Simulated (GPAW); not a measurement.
# The Sc K absorption edge of Sc₂C: what the core hole does

Sc₂C, trigonal, space group P3̄m1 (No. 164); a = 3.333 Å and c = 5.650 Å. The nearest neighbours of the Sc atom in question are three C at 2.28 Å. The Sc K edge was computed with LDA in GPAW, from dipole transitions into the empty bands. The lines are broadened by a Gaussian of 0.9 eV full width that widens to 3.5 eV at 25 eV.

Both curves are for the same site and scaled to the same mean over the first 20 eV, so a change of the whole doesn't show. Each counts energy from its own Fermi level.

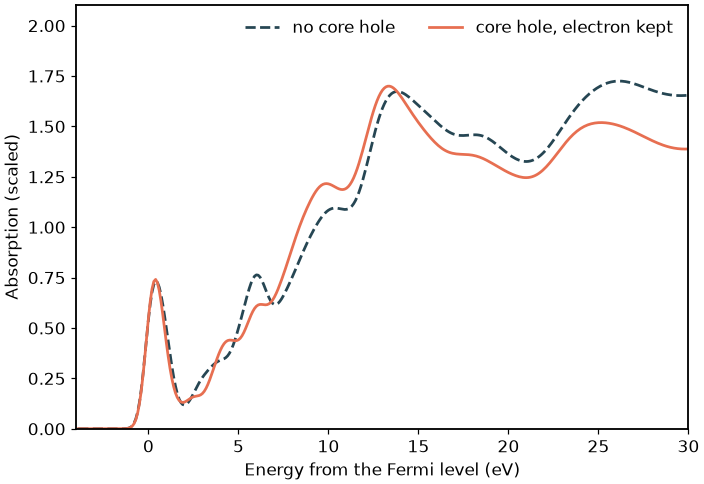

Point by point the curves differ by up to 15 % of the greatest height. In a metal the hole can pull levels below the Fermi level, where they fill and no longer absorb. A strong maximum moves from 13.8 to 13.4 eV. Quadrupole transitions into the 3d states, which add to the pre-edge, are left out. With holes 6.6 Å apart the shape may not be converged with the size of the cell. The structure is taken as given: this run doesn't tell whether it is the form that the compound takes at room conditions.

Run times and hardware (GPAW, LDA, Sc2C, cutoff 430 eV), all on 4 MPI ranks of Arm Neoverse V1, shared host:

| run | atoms | k-mesh | spectrum's k-mesh | empty bands | core hole | wall time |
| --- | --- | --- | --- | --- | --- | --- |
| SCF | 3 | 9×9×5 | – | – | – | 27 s |
| core-level spectrum | 3 | 12×12×6 | 9×9×5 | 46 | – | 2.5 min |
| core-level spectrum | 12 | 5×5×5 | 5×5×5 | 172 | XCH | 19 min |
